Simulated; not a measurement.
System: LaMg (slab).

Input file:

```
crystal:
  lattice:
    - [3.9676887634, 0.0, 0.0]
    - [0.0, 5.608706035, 0.0]
    - [0.0, 0.0, 23.4150709187]
  atoms:
    - { symbol: La, position: [0.0, 0.75, 0.3247102429] }
    - { symbol: Mg, position: [0.5, 0.25, 0.3227715158] }
    - { symbol: Mg, position: [0.5, 0.75, 0.4402390802] }
    - { symbol: La, position: [0.0, 0.25, 0.4423659331] }
    - { symbol: La, position: [0.0, 0.75, 0.5576340951] }
    - { symbol: Mg, position: [0.5, 0.25, 0.5597609233] }
    - { symbol: Mg, position: [0.5, 0.75, 0.6772284784] }
    - { symbol: La, position: [0.0, 0.25, 0.6752897311] }
basis:
  ecutwfc: 420
kpoints:
  mp_grid: { grid: [9, 6, 1] }
  band_path:
    path: [[0.5, 0, 0], [0, 0, 0], [0, 0.5, 0], [0.5, 0.5, 0], [0, 0, 0]]
    npoints: 12
hamiltonian:
  xc: pbe
scf:
  occupations: { method: gaussian, width: 0.1 }
  n_extra_bands: 42
output:
  forces: true
  eigenvalues: true
  hubbard: { sites: [{ species: La, l: f }] }
  populations: true
  fatbands: true
  write_density: true
  write_potential: true
  elf: true
  volumetric_format: npy
efield:
  axis: 3
  dipole_correction: true
  ramp_width: 0.04
```

Command:

```sh
dft run input.yaml --threads 2 --pin off --max-ram 5632MiB --backend cpu --events-out ev --progress --plain --runs-dir out
```

These are results of DFT PBE, scalar-relativistic, plane waves, PAW, not measurements.

**What will maps of the valence pseudo-density and electron localisation function show?**

La–Mg (3.35 Å): ρ at the midpoint is about 0.11 e/Å³; the ELF is about 0.20 at the midpoint; no localised pair shows between them.
La–Mg (3.43 Å): the density is about 0.1 e/Å³ at the midpoint; the ELF is about 0.15 at the midpoint: no shared electron pair shows on this line.

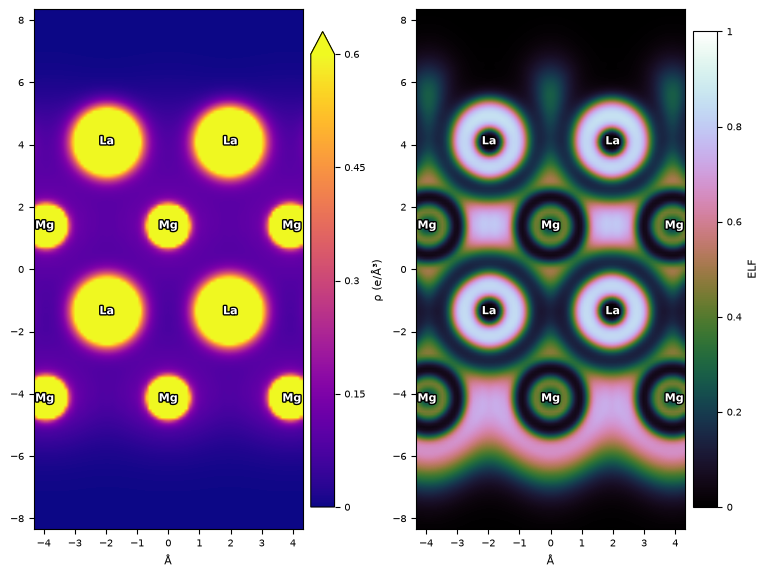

Computed valence pseudo-density and electron localisation function on the (010) plane of the calculation cell, a cut from vacuum to vacuum, in this order. 

Cost: the PBE single point behind this (8 atoms in its input) took 1.8 min of wall time on 2 threads of Intel Xeon Platinum 8488C (Sapphire Rapids), with a peak memory of 1.8 GiB. The host was shared, so the time is rough. The program was a development build.
